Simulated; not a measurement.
# Relaxation around Cl on the F site in CaF₂

Cl on the F site in CaF₂, a crystal with space group Fm3̄m: charge state −1, in a supercell of 81 atoms whose total spin moment was set to 1 μB. The atoms were relaxed with PBEsol.

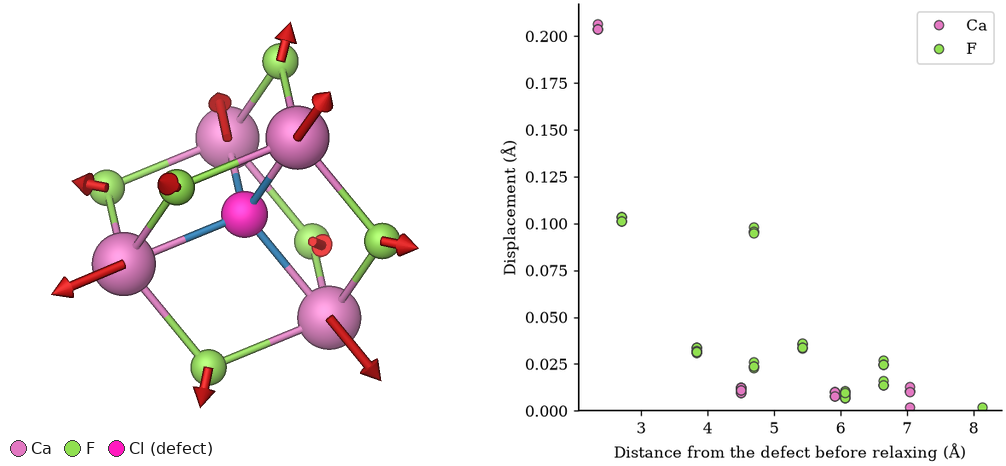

Left: the surroundings of the defect before relaxing, with arrows 7 times as long as the displacements. Right: how far each other atom moves.

The nearest neighbours of the Cl atom are four Ca. Their distance from it grows from 2.35 to 2.55 Å on average. The largest displacement of another atom is 0.21 Å; beyond 5.7 Å, half the shortest distance between a defect and its periodic image, no atom moves by more than 0.03 Å.

Measured cost: 3.6 min on 4 threads of Arm Neoverse V2, shared host (relaxation of atoms, PBEsol, spin-polarised, Ca27ClF53, 81 atoms, charge -1, k-mesh 1×1×1, cutoff 420 eV).
